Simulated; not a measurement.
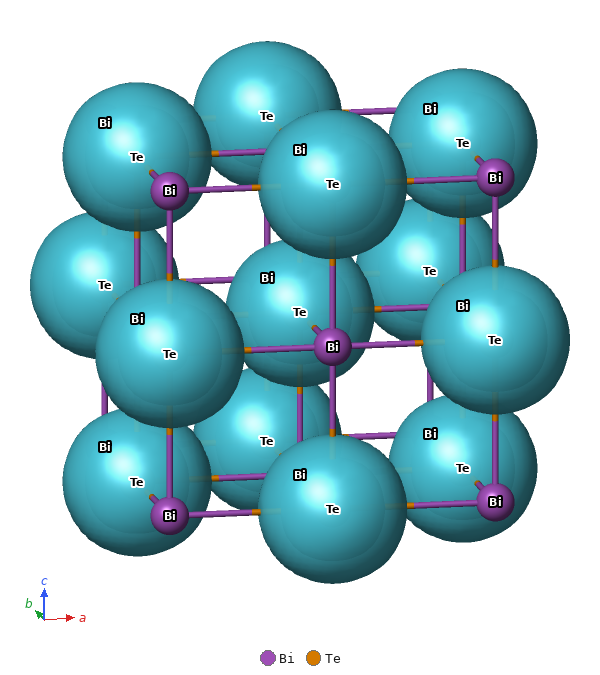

BiTe. Isosurface of the ELF at 0.55 (cyan), seen slightly off an axis. Only the valence region is drawn (cores and ρ < 0.01 e/Å³ removed). Sticks mark near contacts.

Space group Fm-3m.

Level of theory: DFT r2SCAN, scalar-relativistic, plane waves, PAW.

In a PAW calculation such maps are meaningful between the atoms, not at the nuclei.

```yaml
crystal:
  lattice:
    - [6.46655, 0.00000, 0.00000]
    - [0.00000, 6.46655, 0.00000]
    - [0.00000, 0.00000, 6.46655]
  atoms:
    - { symbol: Bi, position: [0.50000, 0.00000, 0.50000] }
    - { symbol: Bi, position: [0.50000, 0.50000, 0.00000] }
    - { symbol: Bi, position: [0.00000, 0.50000, 0.50000] }
    - { symbol: Bi, position: [0.00000, 0.00000, 0.00000] }
    - { symbol: Te, position: [0.00000, 0.00000, 0.50000] }
    - { symbol: Te, position: [0.00000, 0.50000, 0.00000] }
    - { symbol: Te, position: [0.50000, 0.50000, 0.50000] }
    - { symbol: Te, position: [0.50000, 0.00000, 0.00000] }
```

> Describe the localisation domains.

The ELF exceeds this value in four regions wrapped around Te (the valence shell of each), counted in one cell of 8 atoms. Any copies at cell faces, edges or corners count once.

Values along the shortest contacts:
Bi–Te (3.23 Å): the ELF peaks at about 0.65 in the valence shell of Te, 1.3 Å from its nucleus, and drops to about 0.40 between the two atoms.

> Metal or insulator at this level of theory?

It is gapless in this calculation (a metal or semimetal).

Timing: the r2SCAN single point behind this (4 atoms in its input) took 23 s on 2 threads of Arm Neoverse V2, with a peak memory of 0.81 GiB. The command was `dft run input.yaml --threads 2 --pin off --max-ram 5120MiB --backend cpu --events-out ev --progress --plain --runs-dir out`. The host was shared, and the program was a development build.
